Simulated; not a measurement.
## H_i (bond centre, by F) (−1) in a 64-atom cell of YF3 (Pnma)

Aim: the structure, spin and electronic states of H_i (bond centre, by F) in YF3 (Pnma) with charge −1. The model is a cell of 64 host atoms with 1 H put in.

Method: plane-wave PAW DFT, r2SCAN; relaxation and single points of a defect supercell at fixed charge in a uniform background.

## 1. The starting structure

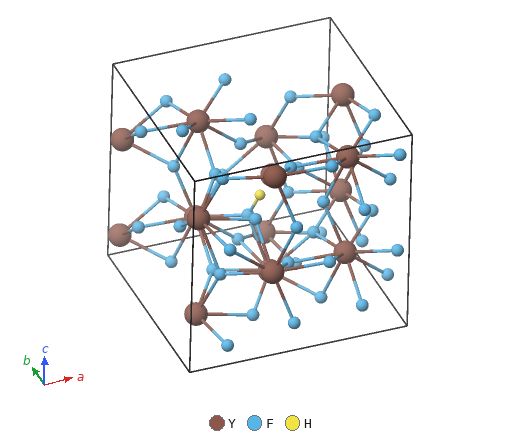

The starting structure, seen slightly off an axis (yttrium brown, fluorine blue, hydrogen yellow).

The cell holds 65 atoms: 16 Y, 48 F and 1 H. Its edges and angles: a = 9.367 Å, b = 9.367 Å, c = 8.755 Å, α = 90.0°, β = 90.0°, γ = 85.8°. It derives from YF3 (space group Pnma). Nearest the centre at fractional (0.402, 0.348, 0.662): H65 at 0.00 Å, F51 at 1.15 Å, Y37 at 1.15 Å, F58 at 2.28 Å, F41 at 2.28 Å, F47 at 2.30 Å, F63 at 2.30 Å, F56 at 2.72 Å. The cell carries charge −1.

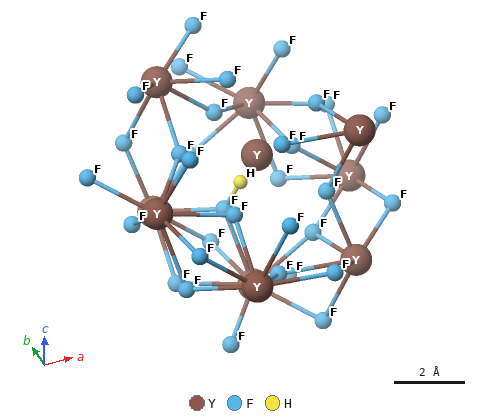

The atoms within 5 Å of the centre.

The host's dielectric constants go in as inputs: (2.81, 2.74, 2.67) for the electrons alone, (10.69, 10.35, 16.22) with the ions, computed on the host (DFPT, PBEsol).

The cell's shortest repeat is 8.8 Å.

## 2. Relaxation, r2SCAN

Random displacements of about 0.05 Å break the site symmetry at the start, so that the relaxation can reach a distorted minimum if there is one. Forces are taken at the zone centre alone. The cell holds 1 electron more than the neutral one, with a uniform background that keeps it neutral on the whole.

Contents of qm1.relax/input.yaml:

```yaml
crystal:
  lattice:
    - [6.37501595, 6.86314393, 0.0]
    - [-6.37501595, 6.86314393, 0.0]
    - [0.0, 0.0, 8.75472321]
  atoms:
    - { symbol: "Y", position: [0.19056801, 0.55943199, 0.46906207] }
    - { symbol: "Y", position: [0.69056801, 0.05943199, 0.46906207] }
    - { symbol: "Y", position: [0.05943199, 0.19056801, 0.21906207] }
    - { symbol: "Y", position: [0.55943199, 0.69056801, 0.21906207] }
    - { symbol: "Y", position: [0.44056801, 0.30943199, 0.28093793] }
    - { symbol: "Y", position: [0.94056801, 0.80943199, 0.28093793] }
    - { symbol: "Y", position: [0.30943199, 0.94056801, 0.03093793] }
    - { symbol: "Y", position: [0.80943199, 0.44056801, 0.03093793] }
    - { symbol: F, position: [0.30105187, 0.13576793, 0.1897526] }
    - { symbol: F, position: [0.80105187, 0.63576793, 0.1897526] }
    - { symbol: F, position: [0.44894813, 0.11423207, 0.4397526] }
    - { symbol: F, position: [0.94894813, 0.61423207, 0.4397526] }
    - { symbol: F, position: [0.36423207, 0.69894813, 0.0602474] }
    - { symbol: F, position: [0.86423207, 0.19894813, 0.0602474] }
    - { symbol: F, position: [0.38576793, 0.55105187, 0.3102474] }
    - { symbol: F, position: [0.88576793, 0.05105187, 0.3102474] }
    - { symbol: F, position: [0.38629939, 0.86370061, 0.29414956] }
    - { symbol: F, position: [0.88629939, 0.36370061, 0.29414956] }
    - { symbol: F, position: [0.36370061, 0.38629939, 0.04414956] }
    - { symbol: F, position: [0.86370061, 0.88629939, 0.04414956] }
    - { symbol: F, position: [0.13629939, 0.11370061, 0.45585044] }
    - { symbol: F, position: [0.63629939, 0.61370061, 0.45585044] }
    - { symbol: F, position: [0.11370061, 0.63629939, 0.20585044] }
    - { symbol: F, position: [0.61370061, 0.13629939, 0.20585044] }
    - { symbol: F, position: [0.11423207, 0.94894813, 0.1897526] }
    - { symbol: F, position: [0.61423207, 0.44894813, 0.1897526] }
    - { symbol: F, position: [0.13576793, 0.80105187, 0.4397526] }
    - { symbol: F, position: [0.63576793, 0.30105187, 0.4397526] }
    - { symbol: F, position: [0.05105187, 0.38576793, 0.0602474] }
    - { symbol: F, position: [0.55105187, 0.88576793, 0.0602474] }
    - { symbol: F, position: [0.19894813, 0.36423207, 0.3102474] }
    - { symbol: F, position: [0.69894813, 0.86423207, 0.3102474] }
    - { symbol: "Y", position: [0.19056801, 0.55943199, 0.96906207] }
    - { symbol: "Y", position: [0.69056801, 0.05943199, 0.96906207] }
    - { symbol: "Y", position: [0.05943199, 0.19056801, 0.71906207] }
    - { symbol: "Y", position: [0.55943199, 0.69056801, 0.71906207] }
    - { symbol: "Y", position: [0.44056801, 0.30943199, 0.78093793] }
    - { symbol: "Y", position: [0.94056801, 0.80943199, 0.78093793] }
    - { symbol: "Y", position: [0.30943199, 0.94056801, 0.53093793] }
    - { symbol: "Y", position: [0.80943199, 0.44056801, 0.53093793] }
    - { symbol: F, position: [0.30105187, 0.13576793, 0.6897526] }
    - { symbol: F, position: [0.80105187, 0.63576793, 0.6897526] }
    - { symbol: F, position: [0.44894813, 0.11423207, 0.9397526] }
    - { symbol: F, position: [0.94894813, 0.61423207, 0.9397526] }
    - { symbol: F, position: [0.36423207, 0.69894813, 0.5602474] }
    - { symbol: F, position: [0.86423207, 0.19894813, 0.5602474] }
    - { symbol: F, position: [0.38576793, 0.55105187, 0.8102474] }
    - { symbol: F, position: [0.88576793, 0.05105187, 0.8102474] }
    - { symbol: F, position: [0.38629939, 0.86370061, 0.79414956] }
    - { symbol: F, position: [0.88629939, 0.36370061, 0.79414956] }
    - { symbol: F, position: [0.36370061, 0.38629939, 0.54414956] }
    - { symbol: F, position: [0.86370061, 0.88629939, 0.54414956] }
    - { symbol: F, position: [0.13629939, 0.11370061, 0.95585044] }
    - { symbol: F, position: [0.63629939, 0.61370061, 0.95585044] }
    - { symbol: F, position: [0.11370061, 0.63629939, 0.70585044] }
    - { symbol: F, position: [0.61370061, 0.13629939, 0.70585044] }
    - { symbol: F, position: [0.11423207, 0.94894813, 0.6897526] }
    - { symbol: F, position: [0.61423207, 0.44894813, 0.6897526] }
    - { symbol: F, position: [0.13576793, 0.80105187, 0.9397526] }
    - { symbol: F, position: [0.63576793, 0.30105187, 0.9397526] }
    - { symbol: F, position: [0.05105187, 0.38576793, 0.5602474] }
    - { symbol: F, position: [0.55105187, 0.88576793, 0.5602474] }
    - { symbol: F, position: [0.19894813, 0.36423207, 0.8102474] }
    - { symbol: F, position: [0.69894813, 0.86423207, 0.8102474] }
    - { symbol: H, position: [0.402248, 0.347752, 0.66232] }
  host:
    repeats: [1, 1, 2]
    atoms:
      - { symbol: "Y", position: [0.19056801, 0.55943199, 0.93812415] }
      - { symbol: "Y", position: [0.69056801, 0.05943199, 0.93812415] }
      # ... 30 more atoms of the perfect host
total_charge: -1
basis:
  ecutwfc: 500
  xc_grid: 2
hamiltonian:
  xc: r2scan
kpoints:
  mp_grid: { grid: [1, 1, 1] }
scf:
  occupations: { method: fixed }
  max_iter: 60
output:
  forces: true
  charged_corrections:
    epsilon: [2.81, 2.74, 2.67]
    static_epsilon: [10.69, 10.35, 16.22]
    defect_position: [0.402248, 0.347752, 0.66232]
relax:
  f_tol: 0.02
  max_steps: 80
  random_displacement: { amplitude: 0.05, seed: 4105 }
checkpoint:
  write: "../qm1.relax.run"
  compress: false
  write_wavefunctions: true
  write_every: 100000
```

Command:

```
dft run input.yaml --threads 4 --pin off --max-ram 6594MiB --backend cpu --events-out ev --progress --plain --runs-dir out
```

Numbers of over 12 decimals in the logs are rounded to 6 here.

The log of the run:

```text
[... repeated set-up lines and file paths are left out, and long positions are rounded to six places ...]
Engine: dft, aarch64-unknown-linux-gnu
Pseudopotentials: kind: paw
Pseudopotential: Y, paw, valence charge 11, recommended cutoff 500 eV (meta_gga), Y.paw
Pseudopotential: F, paw, valence charge 7, recommended cutoff 500 eV (meta_gga), F.paw
Pseudopotential: H, paw, valence charge 1, recommended cutoff 500 eV (meta_gga), H.paw
Functional definition: r2SCAN
  parameter k0 = 0.174
  parameter k1 = 0.065
  parameter a1 = 4.9479
  exchange = r2scan_x(k0 = k0, k1 = k1, a1 = a1)
  correlation = r2scan_c
Crystal: 65 atoms, lattice volume = 766.085 Å³
Basis set: ecut = 500 eV, 19437 PW (Γ), exchange–correlation on 144×144×128 points (8 copies of the dense FFT grid, shifted against one another)
Bands: 322, of which v1, the nominal top of the filled ones, is band 257 counted from 1 (256 counted from 0)
Symmetry: 1 space group operations
k-points: 1
Non-local potential: Y, projectors of the file, l = 0: 3, l = 1: 2, l = 2: 2, l = 3: 1
Non-local potential: F, projectors of the file, l = 0: 2, l = 1: 2, l = 2: 1
Non-local potential: H, projectors of the file, l = 0: 2, l = 1: 1
PAW form: soft (Blöchl's): semilocal exchange-correlation on the pseudo side does not see the compensation charge
PAW frozen core: Y, regenerated for the run's functional (the file was generated under x = pbe(κ = 0.804, μ = 0.219515), c = pbe(β = 0.066725))
PAW frozen core: F, regenerated for the run's functional (the file was generated under x = pbe(κ = 0.804, μ = 0.219515), c = pbe(β = 0.066725))
PAW one-centre angular grid: Y, 590 points (default); XC on 160 Gauss nodes
PAW one-centre angular grid: F, 302 points (default); XC on 160 Gauss nodes
PAW one-centre angular grid: H, 302 points (default); XC on 160 Gauss nodes
Initial density: superposition of atomic densities (neutral atoms scaled as one to the charged cell's electrons: chi_scale 0, normalization atom), corrected by the library's trained network
Initial wavefunctions: pseudopotential atomic-orbital guess
Functional: x = r2scan, c = r2scan; τ floored in thin density (d = 2e-4 eV/Å³)
SCF iter   1: F=—  HF=-100762.729727 eV  |F-HF|=—  |Δ(HF+E_count)|=         —  Δρ=2.09e-2  dr2=5.59e0  dr2_τ=2.30e0  ethr=1.77e-3  ⟨swp⟩=4.0  Hψ=1070  notcnv=0  defer=61
preconditioner: auto → Resta (q_TF=auto, 2.553 Å⁻¹)  ε∞=3.4  [insulator: Δε(μ)=1.777 eV  Ē_g=18.858 eV  n_scr=218 (ndim 8)  ℏωp=29.4 eV  f_vac=0.035  ε∞_Penn≈3.4]
SCF iter   2: F=—  HF=-100762.769924 eV  |F-HF|=—  |Δ(HF+E_count)|=   4.02e-2  Δρ=8.34e-3  dr2=7.25e-1  dr2_τ=8.82e-2  ethr=1.09e-3  ⟨swp⟩=2.0  Hψ=589  notcnv=0  defer=62
SCF iter   3: F=—  HF=-100762.649763 eV  |F-HF|=—  |Δ(HF+E_count)|=   1.20e-1  Δρ=4.07e-3  dr2=1.77e-1  dr2_τ=1.58e-2  ethr=1.41e-4  ⟨swp⟩=3.0  Hψ=734  notcnv=0  defer=63
SCF iter   4: F=—  HF=-100762.652372 eV  |F-HF|=—  |Δ(HF+E_count)|=   2.61e-3  Δρ=2.97e-3  dr2=1.24e-1  dr2_τ=8.04e-3  ethr=3.44e-5  ⟨swp⟩=3.0  Hψ=652  notcnv=0  defer=63
SCF iter   5: F=—  HF=-100762.640184 eV  |F-HF|=—  |Δ(HF+E_count)|=   1.22e-2  Δρ=1.57e-3  dr2=2.78e-2  dr2_τ=7.11e-4  ethr=2.42e-5  ⟨swp⟩=2.0  Hψ=408  notcnv=0  defer=63
SCF iter   6: F=—  HF=-100762.636448 eV  |F-HF|=—  |Δ(HF+E_count)|=   3.74e-3  Δρ=3.72e-4  dr2=8.79e-4  dr2_τ=1.54e-4  ethr=5.41e-6  ⟨swp⟩=3.0  Hψ=505  notcnv=0  defer=63
SCF iter   7: F=—  HF=-100762.638678 eV  |F-HF|=—  |Δ(HF+E_count)|=   2.23e-3  Δρ=2.59e-4  dr2=1.00e-3  dr2_τ=3.96e-5  ethr=1.71e-7  ⟨swp⟩=3.0  Hψ=708  notcnv=0  defer=63
SCF iter   8: F=—  HF=-100762.638584 eV  |F-HF|=—  |Δ(HF+E_count)|=   9.40e-5  Δρ=4.75e-5  dr2=2.59e-5  dr2_τ=6.19e-6  ethr=1.71e-7  ⟨swp⟩=2.0  Hψ=406  notcnv=0  defer=63
SCF iter   9: F=-100762.638584 eV  HF=-100762.638585 eV  |F-HF|=8.62e-7  |Δ(HF+E_count)|=   1.25e-6  Δρ=1.43e-5  dr2=2.20e-6  dr2_τ=1.21e-7  ethr=1.95e-9  ⟨swp⟩=5.0  Hψ=985  notcnv=0
SCF 1 converged in 9 iterations: F = -100762.638584 eV  dr2 = 2.20e-6
  greatest PAW one-centre occupation: 0.996 electrons in one spin orbital (limit 2), on the Y atom at site 5 (counted from 0), in its partial waves of l = 0
relax step   1: F+E_penalty+E_count = -100762.63858397 eV  Δ(F+E_penalty+E_count) = +0.000e0 eV  max|allowed force component| = 2.362e1 eV/Å  Δτ_max = 0.0000 Å  (9 SCF iters, dr2 threshold 1.00e-5 eV, accepted)
[... the SCF cycles and remarks between the steps are left out from here to the last step ...]
relax step   2: F+E_penalty+E_count = -100768.94973267 eV  Δ(F+E_penalty+E_count) = -6.311e0 eV  max|allowed force component| = 9.023e0 eV/Å  Δτ_max = 0.1901 Å  (7 SCF iters, dr2 threshold 1.00e-4 eV, accepted)
relax step   3: F+E_penalty+E_count = -100771.45330643 eV  Δ(F+E_penalty+E_count) = -2.504e0 eV  max|allowed force component| = 4.384e0 eV/Å  Δτ_max = 0.1950 Å  (6 SCF iters, dr2 threshold 1.00e-4 eV, accepted)
relax step   4: F+E_penalty+E_count = -100772.64147865 eV  Δ(F+E_penalty+E_count) = -1.188e0 eV  max|allowed force component| = 9.551e-1 eV/Å  Δτ_max = 0.1996 Å  (6 SCF iters, dr2 threshold 1.00e-4 eV, accepted)
relax step   5: F+E_penalty+E_count = -100773.11051608 eV  Δ(F+E_penalty+E_count) = -4.690e-1 eV  max|allowed force component| = 6.457e-1 eV/Å  Δτ_max = 0.1949 Å  (6 SCF iters, dr2 threshold 5.70e-5 eV, accepted)
relax step   6: F+E_penalty+E_count = -100773.31109068 eV  Δ(F+E_penalty+E_count) = -2.006e-1 eV  max|allowed force component| = 9.000e-1 eV/Å  Δτ_max = 0.1929 Å  (6 SCF iters, dr2 threshold 2.61e-5 eV, accepted)
relax step   7: F+E_penalty+E_count = -100773.56693375 eV  Δ(F+E_penalty+E_count) = -2.558e-1 eV  max|allowed force component| = 7.468e-1 eV/Å  Δτ_max = 0.1959 Å  (6 SCF iters, dr2 threshold 1.00e-4 eV, accepted)
relax step   8: F+E_penalty+E_count = -100773.86405256 eV  Δ(F+E_penalty+E_count) = -2.971e-1 eV  max|allowed force component| = 6.894e-1 eV/Å  Δτ_max = 0.1955 Å  (6 SCF iters, dr2 threshold 1.00e-4 eV, accepted)
relax step   9: F+E_penalty+E_count = -100774.16959617 eV  Δ(F+E_penalty+E_count) = -3.055e-1 eV  max|allowed force component| = 6.811e-1 eV/Å  Δτ_max = 0.1954 Å  (6 SCF iters, dr2 threshold 1.00e-4 eV, accepted)
relax step  10: F+E_penalty+E_count = -100774.57315207 eV  Δ(F+E_penalty+E_count) = -4.036e-1 eV  max|allowed force component| = 6.483e-1 eV/Å  Δτ_max = 0.1954 Å  (6 SCF iters, dr2 threshold 1.00e-4 eV, accepted)
relax step  11: F+E_penalty+E_count = -100774.95749626 eV  Δ(F+E_penalty+E_count) = -3.843e-1 eV  max|allowed force component| = 5.539e-1 eV/Å  Δτ_max = 0.2000 Å  (6 SCF iters, dr2 threshold 1.00e-4 eV, accepted)
relax step  12: F+E_penalty+E_count = -100775.27707934 eV  Δ(F+E_penalty+E_count) = -3.196e-1 eV  max|allowed force component| = 2.659e-1 eV/Å  Δτ_max = 0.2000 Å  (6 SCF iters, dr2 threshold 1.00e-4 eV, accepted)
relax step  13: F+E_penalty+E_count = -100775.31170348 eV  Δ(F+E_penalty+E_count) = -3.462e-2 eV  max|allowed force component| = 1.874e-1 eV/Å  Δτ_max = 0.1370 Å  (6 SCF iters, dr2 threshold 1.63e-5 eV, accepted)
relax step  14: F+E_penalty+E_count = -100775.32918449 eV  Δ(F+E_penalty+E_count) = -1.748e-2 eV  max|allowed force component| = 2.936e-2 eV/Å  Δτ_max = 0.0335 Å  (6 SCF iters, dr2 threshold 8.09e-6 eV, accepted)
SCF iter   1: F=—  HF=-100775.326094 eV  |F-HF|=—  |Δ(HF+E_count)|=         —  Δρ=2.84e-4  dr2=3.87e-4  dr2_τ=6.99e-3  ethr=4.79e-7  ⟨swp⟩=5.0  Hψ=684  notcnv=0  defer=63
SCF iter   2: F=—  HF=-100775.327287 eV  |F-HF|=—  |Δ(HF+E_count)|=   1.19e-3  Δρ=1.28e-4  dr2=9.15e-5  dr2_τ=7.47e-6  ethr=7.52e-8  ⟨swp⟩=2.0  Hψ=596  notcnv=0  defer=63
SCF iter   3: F=—  HF=-100775.329423 eV  |F-HF|=—  |Δ(HF+E_count)|=   2.14e-3  Δρ=3.20e-5  dr2=5.04e-6  dr2_τ=9.00e-7  ethr=1.78e-8  ⟨swp⟩=3.0  Hψ=509  notcnv=0  defer=58
SCF iter   4: F=—  HF=-100775.329425 eV  |F-HF|=—  |Δ(HF+E_count)|=   1.43e-6  Δρ=1.18e-5  dr2=5.97e-7  dr2_τ=1.03e-7  ethr=9.81e-10  ⟨swp⟩=2.0  Hψ=499  notcnv=0  defer=58
SCF iter   5: F=—  HF=-100775.329425 eV  |F-HF|=—  |Δ(HF+E_count)|=   2.09e-7  Δρ=4.48e-6  dr2=1.03e-7  dr2_τ=1.48e-8  ethr=1.95e-11  ⟨swp⟩=4.0  Hψ=970  notcnv=0
SCF iter   6: F=-100775.329425 eV  HF=-100775.329425 eV  |F-HF|=1.05e-9  |Δ(HF+E_count)|=   3.36e-8  Δρ=8.07e-7  dr2=3.33e-9  dr2_τ=4.20e-10  ethr=1.95e-11  ⟨swp⟩=4.0  Hψ=835  notcnv=0
SCF 15 converged in 6 iterations: F = -100775.329425 eV  dr2 = 3.33e-9
relax step  15: F+E_penalty+E_count = -100775.32942514 eV  Δ(F+E_penalty+E_count) = -2.406e-4 eV  max|allowed force component| = 8.896e-3 eV/Å  Δτ_max = 0.0048 Å  (6 SCF iters, accepted)
NSCF: frozen V_eff on 1 k-points
the band table was solved once a step of the walk had ended and its energy, with any forces and stress, was formed, with the checks that follow a solve (1328 applications of the Hamiltonian). They found nothing against the state; [...]
iter 1 solved again at ethr=1.00e-12 eV; its pass at ethr=3.10e-3 eV (dr2=3.37e-9 eV) is discarded
SCF iter   1: F=—  HF=-100775.329425 eV  |F-HF|=—  |Δ(HF+E_count)|=         —  Δρ=8.08e-7  dr2=3.33e-9  dr2_τ=4.20e-10  ethr=1.00e-12  ⟨swp⟩=2.0  Hψ=1146  notcnv=0
SCF iter   2: F=-100775.329425 eV  HF=-100775.329425 eV  |F-HF|=5.24e-10  |Δ(HF+E_count)|=  8.44e-10  Δρ=4.50e-7  dr2=1.27e-9  dr2_τ=1.23e-10  ethr=1.00e-12  ⟨swp⟩=2.0  Hψ=570  notcnv=0
SCF 16 converged in 2 iterations: F = -100775.329425 eV  dr2 = 1.27e-9
NSCF: frozen V_eff on 1 k-points
the band table was solved once a step of the walk had ended and its energy, with any forces and stress, was formed, with the checks that follow a solve (892 applications of the Hamiltonian). They found nothing against the state; [...]
SCF converged after 2 iterations
Free energy (F): -100775.329425 eV
Harris-Foulkes:  -100775.329425 eV  (|F-HF|=5.24e-10)
Internal energy: -100775.329425 eV  (E = F + TS)
E sigma→0 (E₀):  -100775.329425 eV
Fermi energy:    8.373464 eV
--- Per-component energies (eV) ---
  E_band       = -3030.742849
  E_kinetic    = 14939.605646
  E_local      = -32963.953500  (includes V_loc(G=0)·N_el)
  E_nonlocal   = 4282.446642
  E_hartree    = 11727.623165
  E_xc         = -6559.202623
  E_vxc        = -9213.776971  (∫ρ·V_xc dr)
  E_paw        = -55216.854170  (= ΣΔE_a)
  E_vpaw       = -4130.244884  (= ΣTr[D̂ρ^β])
  E_aug_tail   = 0.050065  (compensation charges beyond the density's cutoff)
  E_vtau       = 599.883818  (kinetic-family band-sum trace: ∫τ·v_τ [+ j·A + Jᵃ·Aᵃ] dr)
  E_ewald      = -36981.074600
  E_core_change = -3.970048  (= ΣΔE_core)
  E_smearing   = -0.000000  (= −TS)
  E_closure    = -0.000000  (closes the sum)
  E_deformation_potential = -16.776734  (in the stress; not in F)
  Σ components = -100775.329425   (vs F -100775.329425, Δ=0.00e0)
--- Forces (eV/Å), atoms counted from 1 ---
  atom   1  Y     -0.00884031     0.00114858    -0.00235560
  atom   2  Y      0.00426636    -0.00051775    -0.00511173
  [... 8 atoms left out ...]
  atom  11  F     -0.00011162     0.00212827     0.00029874
  [... 16 atoms left out ...]
  atom  28  F      0.00030614    -0.00379258     0.00128650
  [... 8 atoms left out ...]
  atom  37  Y     -0.00006713     0.00137844     0.00423525
  [... 3 atoms left out ...]
  atom  41  F     -0.00050367     0.00400098     0.00082978
  [... 5 atoms left out ...]
  atom  47  F      0.00106267    -0.00149301     0.00079963
  [... 3 atoms left out ...]
  atom  51  F      0.00161454    -0.00018792     0.00060949
  [... 4 atoms left out ...]
  atom  56  F     -0.00082076     0.00019447    -0.00000451
  [... 1 atom left out ...]
  atom  58  F      0.00049909    -0.00434583     0.00071710
  [... 4 atoms left out ...]
  atom  63  F      0.00106574     0.00052507     0.00060004
  [... 1 atom left out ...]
  atom  65  H      0.00163277     0.00098558    -0.00443296
  max |Σ_I F_I| component: 3.58e-3 eV/Å
--- Charged-cell corrections in eV (Makov–Payne, q = -1.000 e, ε = [10.690, 10.350, 16.220]) ---
  F (periodic)     = -100775.329425  (uncorrected; the corrections below are reported, never added to it)
  E_corr1          = +0.178796  (monopole, q²α_M/2ε̄L, of the cell on which ε is isotropic)
  F Makov-Payne    = -100775.150630  (F + E_corr1; no measured alignment; for a localised charge, not one spread in a band: unchecked)
  no potential alignment in this run, which stands beside a crystal: run the host's input off dft write-host-input, and read the two finished runs by dft place-levels (neither reads a slab, a wire or a sheet, whose cell leaves a vacuum)
--- Band table (eV) ---
  k-point 0: bands = ["-34.8818", "-34.8745", "-34.8694", "-34.8685", [... 314 left out ...] "15.7174", "15.7851", "15.7990", "15.8546"]
--- Relaxed structure (15 steps of the walk, 15 accepted, 0 SCFs on fresh bases) ---
  F+E_penalty+E_count = -100775.32942514 eV   max|allowed force component| = 8.896e-3 eV/Å
  atoms:
    - { symbol: Y, position: [0.185151, 0.565083, 0.464585] }
    - { symbol: Y, position: [0.677387, 0.072855, 0.483131] }
    [... 8 atoms left out ...]
    - { symbol: F, position: [0.436991, 0.089692, 0.405273] }
    [... 16 atoms left out ...]
    - { symbol: F, position: [0.660532, 0.313265, 0.405290] }
    [... 8 atoms left out ...]
    - { symbol: Y, position: [0.449785, 0.300441, 0.765069] }
    [... 3 atoms left out ...]
    - { symbol: F, position: [0.299770, 0.132285, 0.683179] }
    [... 5 atoms left out ...]
    - { symbol: F, position: [0.390126, 0.546326, 0.810637] }
    [... 3 atoms left out ...]
    - { symbol: F, position: [0.348624, 0.401611, 0.543480] }
    [... 4 atoms left out ...]
    - { symbol: F, position: [0.641201, 0.109060, 0.738876] }
    [... 1 atom left out ...]
    - { symbol: F, position: [0.617934, 0.450465, 0.683159] }
    [... 4 atoms left out ...]
    - { symbol: F, position: [0.203916, 0.360115, 0.810632] }
    [... 1 atom left out ...]
    - { symbol: H, position: [0.522717, 0.227457, 0.567690] }
```

Wall time 1.9 min (4 threads of Arm Neoverse V2, shared host); peak memory 1.4 GiB.

(Continued in part 2 of 2.)

[Logs are printed without paths, hosts, clocks, repeated set-up lines and the standing remarks that a program may print on its own settings, such as how far it seeks lower states.]

[Hosts, paths, dates, database ids (printed as entryN), source tags and the programs' standing remarks are cut or masked in the printed files.]

[A defect's name tells the site on which it was built; relaxed atoms can leave that site.]

[For some hosts the program warned that the k-mesh of the response run may be too coarse for force constants and the static dielectric constant; such warnings are not shown here.]
